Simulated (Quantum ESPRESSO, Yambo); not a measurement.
# Beyond one shot: PbSe (Clausthalite), part 2 of 2

How far does self-consistency move the gap of PbSe (Clausthalite)?

Quantum ESPRESSO 7.5 and Yambo 5.3.0; PBE and many-body steps on it, plane waves. Known limits of the many-body steps: not at the basis limit; model gap, bands may invert with spin-orbit coupling; no spin-orbit coupling; coarse k mesh.

So far. Step 5 (evGW0, cycle 1): Against G0W0 in Yambo (4×4×4 mesh, 107 bands, screening to 149.7 eV, Godby-Needs plasmon pole), the gap moves by +0.015 eV. Step 6 (evGW0, cycle 2): Against the cycle before, the gap moves by +0.002 eV.

**7. evGW, cycle 1**

This step: evGW on PBE, plane waves, norm-conserving pseudopotentials.

Input file gw4.in:

```
HF_and_locXC
gw0
dyson
ppa
em1d
rim_cut
RandQpts= 1000000
RandGvec= 1 RL
EXXRLvcs= 104 Ry
VXCRLvcs= 416 Ry
Chimod= "HARTREE"
% BndsRnXp
 1 | 107 |
%
NGsBlkXp= 11 Ry
% LongDrXp
 1 | 1 | 1 |
%
% GbndRnge
 1 | 107 |
%
DysSolver= "n"
ExtendOut
PPAPntXp= 27.21138 eV
% QPkrange
 1 | 8 | 20 | 27 |
%
GfnQPdb= "E < ./gw1/ndb.QP"
XfnQPdb= "E < ./gw1/ndb.QP"
```

On the command line:

```sh
> OMP_NUM_THREADS=1 mpirun -n 4 yambo -F gw4.in -J gw4 -C gw4 > gw4.log
```

Log:

```text
 Yambo, version 5.3.0

 [02] CORE Variables Setup
 =========================

  [... cell, symmetries and grids as in the set-up ...]

  [02.05] Energies & Occupations
  ==============================

  [X] === General ===
  [X] Electronic Temperature                        :  0.000000  0.000000 [eV K]
  [X] Bosonic    Temperature                        :  0.000000  0.000000 [eV K]
  [X] Finite Temperature mode                       : no
  [X] El. density                                   :  0.80221E+24 [cm-3]
[...]
Sx RL components                                 :   6975

   QP @ state[ 1 ] K range                          :   1   8
   QP @ state[ 1 ] b range                          :  20  27
   GF energies kind                                 : Perdew, Burke & Ernzerhof(X)+Perdew, Burke & Ernzerhof(C)+ E < ./gw1/ndb.QP + @E Fit
   GF WF`s kind                                     : Perdew, Burke & Ernzerhof(X)+Perdew, Burke & Ernzerhof(C)
   Xs energies kind                                 : Perdew, Burke & Ernzerhof(X)+Perdew, Burke & Ernzerhof(C)
   Xs WF`s kind                                     : Perdew, Burke & Ernzerhof(X)+Perdew, Burke & Ernzerhof(C)

 [15] Game Over & Game summary
```

Numbers from this step:

```
quasiparticle gap on the mesh                         : 0.3656 eV
gap of the density functional on the mesh             : 0.2975 eV
k of the valence top                                  : 0, 0, -0.5
k of the conduction bottom                            : 0, 0, -0.5
least direct quasiparticle gap on the computed points : 0.3656 eV
```

Against G0W0 in Yambo (4×4×4 mesh, 107 bands, screening to 149.7 eV, Godby-Needs plasmon pole), the gap moves by +0.044 eV.

The program's own table gives 0.370 eV, which is too large where the input levels are shifted: this version takes Σc at the unshifted level E₀, yet steps from the shifted one. The value above is the Newton step from E₀, E₀ + Z(Σc + Σx − Vxc), rebuilt from the printed columns.

**8. evGW, cycle 2**

gw5.in, as its differences from gw4.in of step 7:

```diff
@@ -27,3 +27,3 @@
 %
-GfnQPdb= "E < ./gw1/ndb.QP"
-XfnQPdb= "E < ./gw1/ndb.QP"
+GfnQPdb= "E < ./gw4_fix/ndb.QP"
+XfnQPdb= "E < ./gw4_fix/ndb.QP"
```

On the command line:

```sh
> OMP_NUM_THREADS=1 mpirun -n 4 yambo -F gw5.in -J gw5 -C gw5 > gw5.log
```

Log:

```text
 Yambo, version 5.3.0

 [02] CORE Variables Setup
 =========================

  [... cell, symmetries and grids as in the set-up ...]

  [02.05] Energies & Occupations
  ==============================

  [X] === General ===
  [X] Electronic Temperature                        :  0.000000  0.000000 [eV K]
  [X] Bosonic    Temperature                        :  0.000000  0.000000 [eV K]
  [X] Finite Temperature mode                       : no
  [X] El. density                                   :  0.80221E+24 [cm-3]
[...]
Sx RL components                                 :   6975

   QP @ state[ 1 ] K range                          :   1   8
   QP @ state[ 1 ] b range                          :  20  27
   GF energies kind                                 : Perdew, Burke & Ernzerhof(X)+Perdew, Burke & Ernzerhof(C)+ E < ./gw1/ndb.QP + @E Fit+ E < ./gw4_fix/
   GF WF`s kind                                     : Perdew, Burke & Ernzerhof(X)+Perdew, Burke & Ernzerhof(C)
   Xs energies kind                                 : Perdew, Burke & Ernzerhof(X)+Perdew, Burke & Ernzerhof(C)
   Xs WF`s kind                                     : Perdew, Burke & Ernzerhof(X)+Perdew, Burke & Ernzerhof(C)

 [15] Game Over & Game summary
```

Numbers from this step:

| Property | Result |
| --- | --- |
| quasiparticle gap on the mesh | 0.3793 eV |
| gap of the density functional on the mesh | 0.2975 eV |
| k of the valence top | 0, 0, -0.5 |
| k of the conduction bottom | 0, 0, -0.5 |
| least direct quasiparticle gap on the computed points | 0.3793 eV |

Against the cycle before, the gap moves by +0.014 eV.

The program's own table gives 0.392 eV, which is too large where the input levels are shifted: this version takes Σc at the unshifted level E₀, yet steps from the shifted one. The value above is the Newton step from E₀, E₀ + Z(Σc + Σx − Vxc), rebuilt from the printed columns.

**9. evGW, cycle 3**

gw6.in, as its differences from gw5.in of step 8:

```diff
@@ -27,3 +27,3 @@
 %
-GfnQPdb= "E < ./gw4_fix/ndb.QP"
-XfnQPdb= "E < ./gw4_fix/ndb.QP"
+GfnQPdb= "E < ./gw5_fix/ndb.QP"
+XfnQPdb= "E < ./gw5_fix/ndb.QP"
```

On the command line:

```sh
> OMP_NUM_THREADS=1 mpirun -n 4 yambo -F gw6.in -J gw6 -C gw6 > gw6.log
```

Log:

```text
 Yambo, version 5.3.0

 [02] CORE Variables Setup
 =========================

  [... cell, symmetries and grids as in the set-up ...]

  [02.05] Energies & Occupations
  ==============================

  [X] === General ===
  [X] Electronic Temperature                        :  0.000000  0.000000 [eV K]
  [X] Bosonic    Temperature                        :  0.000000  0.000000 [eV K]
  [X] Finite Temperature mode                       : no
  [X] El. density                                   :  0.80221E+24 [cm-3]
[...]
Sx RL components                                 :   6975

   QP @ state[ 1 ] K range                          :   1   8
   QP @ state[ 1 ] b range                          :  20  27
   GF energies kind                                 : Perdew, Burke & Ernzerhof(X)+Perdew, Burke & Ernzerhof(C)+ E < ./gw1/ndb.QP + @E Fit+ E < ./gw4_fix/
   GF WF`s kind                                     : Perdew, Burke & Ernzerhof(X)+Perdew, Burke & Ernzerhof(C)
   Xs energies kind                                 : Perdew, Burke & Ernzerhof(X)+Perdew, Burke & Ernzerhof(C)
   Xs WF`s kind                                     : Perdew, Burke & Ernzerhof(X)+Perdew, Burke & Ernzerhof(C)

 [15] Game Over & Game summary
```

This step gave:

```
quasiparticle gap on the mesh                         : 0.3831 eV
gap of the density functional on the mesh             : 0.2975 eV
k of the valence top                                  : 0, 0, -0.5
k of the conduction bottom                            : 0, 0, -0.5
least direct quasiparticle gap on the computed points : 0.3831 eV
```

Against the cycle before, the gap moves by +0.004 eV.

The program's own table gives 0.398 eV, which is too large where the input levels are shifted: this version takes Σc at the unshifted level E₀, yet steps from the shifted one. The value above is the Newton step from E₀, E₀ + Z(Σc + Σx − Vxc), rebuilt from the printed columns.

**10. Side by side**

```
           run   mesh  bands  screening cutoff (eV)  DFT gap (eV)  gap on the mesh (eV)  direct (eV)
          G0W0  4×4×4    107                  149.7         0.298                 0.321        0.321
evGW0, cycle 1  4×4×4    107                  149.7         0.298                 0.336        0.336
evGW0, cycle 2  4×4×4    107                  149.7         0.298                 0.338        0.338
 evGW, cycle 1  4×4×4    107                  149.7         0.298                 0.366        0.366
 evGW, cycle 2  4×4×4    107                  149.7         0.298                 0.379        0.379
 evGW, cycle 3  4×4×4    107                  149.7         0.298                 0.383        0.383
```

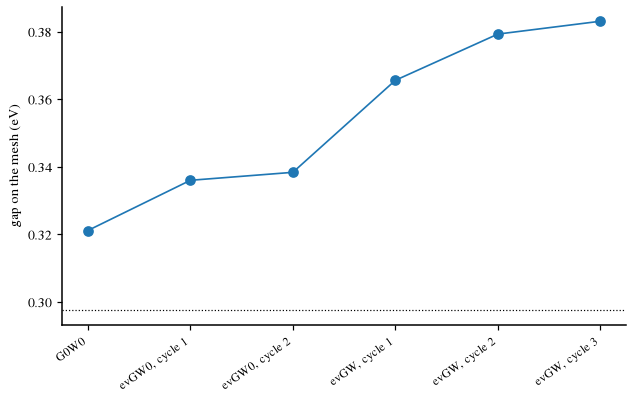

The gap through the cycles; the dotted line is the starting gap.

**11. Summary of results**

```
G0W0           : 0.321 eV
evGW0, cycle 1 : 0.336 eV
evGW0, cycle 2 : 0.338 eV
evGW, cycle 1  : 0.366 eV
evGW, cycle 2  : 0.379 eV
evGW, cycle 3  : 0.383 eV
known limits   : not at the basis limit; model gap, bands may invert with spin-orbit coupling; no spin-orbit coupling; coarse k mesh
```

evGW0 ends at 0.34 eV, +0.02 eV from G0W0, after 2 cycles; the last moved the gap by 0.002 eV. evGW ends at 0.38 eV, +0.06 eV from G0W0, after 3 cycles; the last moved the gap by 0.004 eV. Bands and cutoff are finite, so the gap is not at the basis limit. The miss can reach some tenths of an eV and take either sign; the mesh is an error of its own. The 4×4×4 mesh is coarse for this cell, which bears on the long-range parts of exchange and screening. Where an edge is built on 6p states of lead, bismuth or thallium, scalar-relativistic gaps usually stand too wide, by a few tenths to over one eV. With atoms this heavy and so narrow a gap, spin-orbit coupling can invert the bands. These scalar-relativistic gaps are then model values, not to be set against experiment, and a spin-orbit change taken from DFT can't simply be added.

[Paths, hosts, dates, memory and timing lines, banners, echoed tables and standing remarks are left out of the program output.]

[Logs are printed without paths, hosts, clocks, repeated set-up lines and the standing remarks that a program may print on its own settings, such as how far it seeks lower states.]

[Runs of the session that timed out or met a known fault of the program may be left out.]

[Hosts, paths, dates, database ids (printed as entryN), source tags and the programs' standing remarks are cut or masked in the printed files.]
